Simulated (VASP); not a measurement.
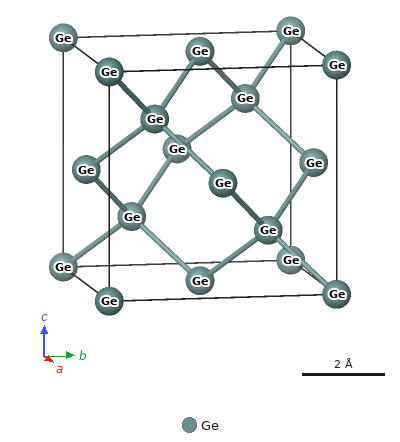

Figure 1. The structure as given in the input (ball-and-stick view of the cell 4 times as large as that of the calculation, set on its symmetry axes, seen slightly off an axis). An atom can appear more than once, as a periodic image. Near neighbours in the periodic cell (some may lie outside the picture): Ge has 4 Ge at 2.46 Å.

**Geometry relaxation, with input and output: Ge (part 1 of 2)**

The run: geometry relaxation of Ge (Fd-3m, 2 atoms in the cell). Method and program: Kohn-Sham DFT of a periodic cell, PBEsol, VASP PAW PBE potentials, recommended, no spin polarisation (VASP 6.6.1).

The structure derives from an entry of the Crystallography Open Database.

OSZICAR
```
N       E                     dE             d eps       ncg     rms          rms(c)
DAV:   1     0.159027327982E+03    0.15903E+03   -0.15518E+04  1754   0.424E+03
DAV:   2     0.106581004421E+02   -0.14837E+03   -0.14608E+03  1700   0.517E+02
DAV:   3    -0.938359639329E+01   -0.20042E+02   -0.19792E+02  1894   0.146E+02
DAV:   4    -0.100094132362E+02   -0.62582E+00   -0.62392E+00  1900   0.293E+01
DAV:   5    -0.100205872375E+02   -0.11174E-01   -0.11170E-01  1932   0.406E+00    0.322E+00
RMM:   6    -0.991855780365E+01    0.10203E+00   -0.33211E-02  1855   0.245E+00    0.188E+00
RMM:   7    -0.986962167893E+01    0.48936E-01   -0.73561E-02  1876   0.302E+00    0.144E-01
RMM:   8    -0.987086646224E+01   -0.12448E-02   -0.85308E-03  1862   0.110E+00    0.741E-02
RMM:   9    -0.987123339261E+01   -0.36693E-03   -0.24684E-03  2246   0.496E-01    0.612E-02
RMM:  10    -0.987124392117E+01   -0.10529E-04   -0.18958E-04  1904   0.169E-01    0.170E-02
RMM:  11    -0.987124902457E+01   -0.51034E-05   -0.71320E-05  1969   0.905E-02    0.121E-02
RMM:  12    -0.987125061086E+01   -0.15863E-05   -0.15361E-05  2163   0.411E-02    0.175E-03
RMM:  13    -0.987125062927E+01   -0.18405E-07   -0.22798E-06  1843   0.145E-02    0.328E-03
RMM:  14    -0.987125065447E+01   -0.25199E-07   -0.37483E-07  1204   0.548E-03
   1 F= -.98712507E+01 E0= -.98712352E+01  d E =-.987125E+01
       N       E                     dE             d eps       ncg     rms          rms(c)
DAV:   1    -0.987207795239E+01   -0.82732E-03   -0.11849E-02  1788   0.229E+00    0.168E-01
RMM:   2    -0.987145974315E+01    0.61821E-03   -0.79755E-04  1866   0.481E-01    0.864E-02
RMM:   3    -0.987126199096E+01    0.19775E-03   -0.41473E-04  1834   0.307E-01    0.168E-02
RMM:   4    -0.987124965327E+01    0.12338E-04   -0.48867E-05  1906   0.938E-02    0.113E-02
RMM:   5    -0.987124987879E+01   -0.22552E-06   -0.84938E-06  1928   0.255E-02    0.346E-03
RMM:   6    -0.987124927426E+01    0.60453E-06   -0.36907E-06  1879   0.312E-02    0.470E-04
RMM:   7    -0.987124936198E+01   -0.87719E-07   -0.72481E-07  1472   0.790E-03
   2 F= -.98712494E+01 E0= -.98712339E+01  d E =0.129248E-05
       N       E                     dE             d eps       ncg     rms          rms(c)
DAV:   1    -0.987148657290E+01   -0.23730E-03   -0.32811E-03  2138   0.120E+00    0.892E-02
RMM:   2    -0.987131176811E+01    0.17480E-03   -0.22008E-04  1857   0.253E-01    0.455E-02
RMM:   3    -0.987125823287E+01    0.53535E-04   -0.11541E-04  1806   0.161E-01    0.914E-03
RMM:   4    -0.987125608308E+01    0.21498E-05   -0.14389E-05  1913   0.519E-02    0.601E-03
RMM:   5    -0.987125649199E+01   -0.40891E-06   -0.22541E-06  1880   0.147E-02    0.225E-03
RMM:   6    -0.987125667021E+01   -0.17822E-06   -0.11457E-06  1778   0.174E-02    0.382E-04
RMM:   7    -0.987125667919E+01   -0.89785E-08   -0.19992E-07  1133   0.422E-03
   3 F= -.98712567E+01 E0= -.98712413E+01  d E =-.602473E-05
       N       E                     dE             d eps       ncg     rms          rms(c)
DAV:   1    -0.987126590639E+01   -0.92362E-05   -0.13289E-04  2080   0.240E-01    0.181E-02
RMM:   2    -0.987125912296E+01    0.67834E-05   -0.88255E-06  1867   0.508E-02    0.923E-03
RMM:   3    -0.987125676290E+01    0.23601E-05   -0.46641E-06  1803   0.323E-02    0.183E-03
RMM:   4    -0.987125646940E+01    0.29351E-06   -0.62775E-07  1458   0.104E-02    0.124E-03
RMM:   5    -0.987125644813E+01    0.21269E-07   -0.90826E-08  1142   0.367E-03
   4 F= -.98712564E+01 E0= -.98712410E+01  d E =-.579366E-05
       N       E                     dE             d eps       ncg     rms          rms(c)
DAV:   1    -0.987126259910E+01   -0.61297E-05   -0.82959E-05  2176   0.190E-01    0.144E-02
RMM:   2    -0.987125786358E+01    0.47355E-05   -0.56700E-06  1867   0.408E-02    0.732E-03
RMM:   3    -0.987125655305E+01    0.13105E-05   -0.29822E-06  1800   0.258E-02    0.148E-03
RMM:   4    -0.987125661957E+01   -0.66520E-07   -0.39848E-07  1274   0.844E-03
   5 F= -.98712566E+01 E0= -.98712412E+01  d E =-.596511E-05
```

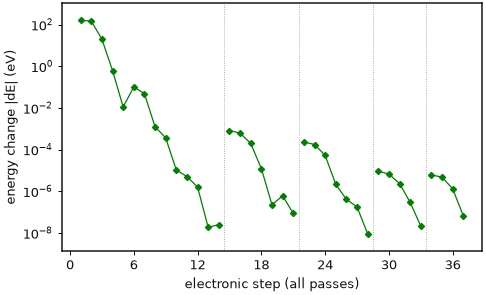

Figure 2. Convergence of the self-consistent field: energy change |dE| against the electronic step. Each stretch between dotted lines is the SCF of one geometry step of a relaxation. The 5 ionic steps take 4 to 14 electronic steps each. The density is held fixed in the first few steps, and dE rises again when its update begins.

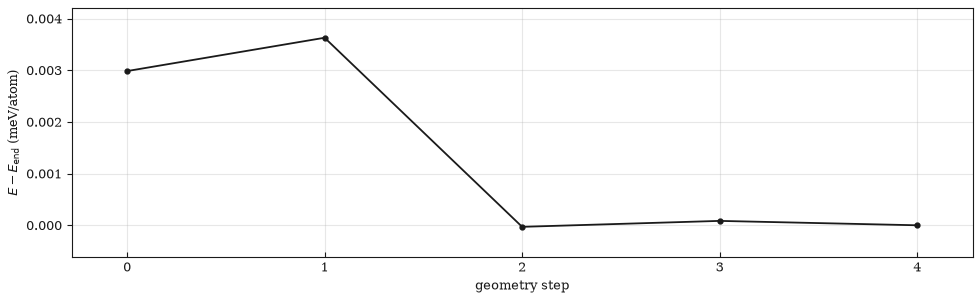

Figure 3. Progress of the relaxation, step by step (steps are counted from 0). Over 4 geometry steps the energy falls by next to nothing (0.0 meV per atom). All forces vanish by symmetry, so only the cell relaxes. The atoms keep their places relative to the cell (all moves are under 0.005 Å). The volume changes by +0.1 %, with a = b = c 5.672 → 5.673 Å (0.0 %). The space group stays Fd-3m (No. 227).

Parts of OUTCAR
```
SYSTEM = Ge
   PREC = Accurate
   ENCUT = 520
   EDIFF = 1E-7
   ISMEAR = 0
   LREAL = .False.
   LASPH = .True.
   NELM = 80
   ISIF = 3
   GGA = PS
   IBRION = 2
   NSW = 80
   EDIFFG = -0.002

 ion  position               nearest neighbor table
   1  0.000  0.000  0.000-   2 2.46   2 2.46   2 2.46   2 2.46
   2  0.250  0.250  0.250-   1 2.46   1 2.46   1 2.46   1 2.46

  LATTYP: Found a face centered cubic cell.
 ALAT       =     5.6718745212

  Lattice vectors:

 A1 = (   0.0000000000,   2.8359372606,   2.8359372606)
 A2 = (   2.8359372606,   0.0000000000,   2.8359372606)
 A3 = (   2.8359372606,   2.8359372606,   0.0000000000)

Analysis of symmetry for initial positions (statically):
=====================================================================
 Subroutine PRICEL returns:
 Original cell was already a primitive cell.

 Routine SETGRP: Setting up the symmetry group for a
 face centered cubic supercell.

 Subroutine GETGRP returns: Found 48 space group operations
 (whereof 24 operations were pure point group operations)
 out of a pool of 48 trial point group operations.

The static configuration has the point symmetry T_d .
 The point group associated with its full space group is O_h .

Analysis of symmetry for dynamics (positions and initial velocities):
=====================================================================
 Subroutine PRICEL returns:
 Original cell was already a primitive cell.

 Routine SETGRP: Setting up the symmetry group for a
 face centered cubic supercell.

 Subroutine GETGRP returns: Found 48 space group operations
 (whereof 24 operations were pure point group operations)
 out of a pool of 48 trial point group operations.

The dynamic configuration has the point symmetry T_d .
 The point group associated with its full space group is O_h .

 Subroutine INISYM returns: Found 48 space group operations
 (whereof 24 operations are pure point group operations),
 and found     1 'primitive' translations

----------------------------------------------------------------------------------------

                                     Primitive cell

  volume of cell :      45.6163

  direct lattice vectors                    reciprocal lattice vectors
     0.000000000  2.835937261  2.835937261    -0.176308555  0.176308555  0.176308555
     2.835937261  0.000000000  2.835937261     0.176308555 -0.176308555  0.176308555
     2.835937261  2.835937261  0.000000000     0.176308555  0.176308555 -0.176308555

  length of vectors
     4.010620936  4.010620936  4.010620936     0.305375375  0.305375375  0.305375375

  position of ions in fractional coordinates (direct lattice)
     0.000000000  0.000000000  0.000000000
     0.250000000  0.250000000  0.250000000

  ion indices of the primitive-cell ions
   primitive index   ion index
                 1           1
                 2           2

----------------------------------------------------------------------------------------

 KPOINTS: Automatic mesh

Automatic generation of k-mesh.
 Grid dimensions read from file:
 generate k-points for:   10   10   10

 Generating k-lattice:

  Cartesian coordinates                     Fractional coordinates (reciprocal lattice)
    -0.017630855  0.017630855  0.017630855     0.100000000  0.000000000  0.000000000
     0.017630855 -0.017630855  0.017630855     0.000000000  0.100000000  0.000000000
     0.017630855  0.017630855 -0.017630855     0.000000000  0.000000000  0.100000000

  Length of vectors
     0.030537537  0.030537537  0.030537537

  Shift w.r.t. Gamma in fractional coordinates (k-lattice)
     0.000000000  0.000000000  0.000000000

 Subroutine IBZKPT returns following result:
 ===========================================

 Found     47 irreducible k-points:

 Following reciprocal coordinates:
            Coordinates               Weight
  0.000000  0.000000  0.000000      1.000000
  0.100000  0.000000  0.000000      8.000000
  0.200000  0.000000  0.000000      8.000000
  0.300000  0.000000  0.000000      8.000000
  0.400000  0.000000  0.000000      8.000000
  0.500000  0.000000  0.000000      4.000000
  0.100000  0.100000  0.000000      6.000000
  0.200000  0.100000  0.000000     24.000000
  0.300000  0.100000  0.000000     24.000000
  0.400000  0.100000  0.000000     24.000000
  0.500000  0.100000  0.000000     24.000000
 -0.400000  0.100000  0.000000     24.000000
 -0.300000  0.100000  0.000000     24.000000
 -0.200000  0.100000  0.000000     24.000000
 -0.100000  0.100000  0.000000     12.000000
  0.200000  0.200000  0.000000      6.000000
  0.300000  0.200000  0.000000     24.000000
  0.400000  0.200000  0.000000     24.000000
  0.500000  0.200000  0.000000     24.000000
 -0.400000  0.200000  0.000000     24.000000
 -0.300000  0.200000  0.000000     24.000000
 -0.200000  0.200000  0.000000     12.000000
  0.300000  0.300000  0.000000      6.000000
  0.400000  0.300000  0.000000     24.000000
 [... further k-points ...]
   k-points           NKPTS =     47   k-points in BZ     NKDIM =     47   number of bands    NBANDS=     18
   number of dos      NEDOS =    301   number of ions     NIONS =      2
   total plane-waves  NPLWV =  27000
   dimension x,y,z NGX =    30 NGY =   30 NGZ =   30
   dimension x,y,z NGXF=    60 NGYF=   60 NGZF=   60
   ions per type =               2
   NGX,Y,Z   is equivalent  to a cutoff of  12.44, 12.44, 12.44 a.u.
   NGXF,Y,Z  is equivalent  to a cutoff of  24.87, 24.87, 24.87 a.u.
 SYSTEM =  Ge
   PREC   = accura    normal or accurate (medium, high low for compatibility)
   ISTART =      0    job   : 0-new  1-cont  2-samecut
   ICHARG =      2    charge: 1-file 2-atom 10-const
   ISPIN  =      1    spin polarized calculation?
   LNONCOLLINEAR =      F non collinear calculations
   LSORBIT =      F    spin-orbit coupling
   LASPH  =      T    aspherical Exc in radial PAW
   ENCUT  =  520.0 eV  38.22 Ry    6.18 a.u.   7.46  7.46  7.46*2*pi/ulx,y,z
   NELM   =     80;   NELMIN=  2; NELMDL= -5     # of ELM steps
   EDIFF  = 0.1E-06   stopping-criterion for ELM
   LREAL  =      F    real-space projection
   EDIFFG = -.2E-02   stopping-criterion for IOM
   NSW    =     80    number of steps for IOM
   IBRION =      2    ionic relax: 0-MD 1-quasi-New 2-CG
   NFREE  =      1    steps in history (QN), initial steepest desc. (CG)
   ISIF   =      3    stress and relaxation
   ISYM   =      2    0-nonsym 1-usesym 2-fastsym
   POTIM  = 0.5000    time-step for ionic-motion
   TEBEG  =    0.0;   TEEND  =   0.0 temperature during run
   PSTRESS=    0.0 pullay stress
   NELECT =      28.0000    total number of electrons
   NUPDOWN=      -1.0000    fix difference up-down
   EMIN   =  10.00;   EMAX   =-10.00  energy-range for DOS
   EFERMI =   0.00;   METHOD = LEGACY
   ISMEAR =     0;   SIGMA  =   0.02  broadening in eV -4-tet -1-fermi 0-gaus
   EFERMI_NEDOS =   21; number of points for ismear=-14 and -15
   IALGO  =     68    algorithm
   IMIX   =      4    mixing-type and parameters
     AMIX     =   0.40;   BMIX     =  1.00
     AMIX_MAG =   1.60;   BMIX_MAG =  1.00
  volume/ion in A,a.u.               =      22.81       153.92
  Fermi-wavevector in a.u.,A,eV,Ry     =   1.391300  2.629176 26.337024  1.935717
  Thomas-Fermi vector in A             =   2.515153
   LORBIT       =      0    0 simple, 1 ext, 2 COOP (PROOUT), +10 PAW based schemes
   GGA     = PS    functional components
   LHFCALC =     F    Hartree Fock is set to
   AEXX    =    0.0000 exact exchange contribution
   IVDW    =     0    specifies the selected vdW correction
   LEPSILON=     F    determine dielectric tensor
   LRPA    =     F    only Hartree local field effects (RPA)
 conjugate gradient relaxation of ions
 non-spin polarized calculation
 RMM-DIIS sequential band-by-band and
 Gauss-broadening in eV      SIGMA  =   0.02
  energy-cutoff  :      520.00
  volume of cell :       45.62
 maximum number of plane-waves:      1244
 NGX is ok and might be reduce to    30
   NGX = 15   NGY = 15   NGZ = 15

--------------------------------------- Ionic step        1  -------------------------------------------

 number of electron      28.0000016 magnetization

 Free energy of the ion-electron system (eV)
  ---------------------------------------------------
  ext. energy  EPLUGINS =         0.00000000
  ---------------------------------------------------
  free energy    TOTEN  =        -9.87125065 eV

  energy without entropy =       -9.87121980  energy(sigma->0) =       -9.87123523

------------------------ aborting loop because EDIFF is reached ----------------------------------------

  FORCE on cell =-STRESS in cart. coord.  units (eV):
  Direction    XX          YY          ZZ          XY          YZ          ZX
  --------------------------------------------------------------------------------------
  -------------------------------------------------------------------------------------
  Total        0.0227399      0.0227399      0.0227399      0.0000000      0.0000000     -0.0000000
  in kB        0.7986930      0.7986930      0.7986930      0.0000000      0.0000000     -0.0000000
  external PRESSURE =       0.7986930 kB  Pullay stress =       0.0000000 kB

 VOLUME and BASIS-vectors are now :
 -----------------------------------------------------------------------------
  energy-cutoff  :      520.00
  volume of cell :       45.62
      direct lattice vectors                 reciprocal lattice vectors
     0.000000000  2.835937261  2.835937261    -0.176308555  0.176308555  0.176308555
     2.835937261  0.000000000  2.835937261     0.176308555 -0.176308555  0.176308555
     2.835937261  2.835937261  0.000000000     0.176308555  0.176308555 -0.176308555

 POSITION                                       TOTAL-FORCE (eV/Angst)
 -----------------------------------------------------------------------------------
      0.00000      0.00000      0.00000        -0.000000     -0.000000      0.000000
      1.41797      1.41797      1.41797         0.000000      0.000000     -0.000000
 -----------------------------------------------------------------------------------
    total drift:                                0.000000      0.000000      0.000000
```

Timing: the PBEsol cell relaxation behind this (2 atoms in its input) took 20 s on 4 MPI ranks of Intel Xeon 6975P-C (Granite Rapids). Launch command: `mpirun -np 4 vasp_std > vasp.out`. The host was shared with other jobs.
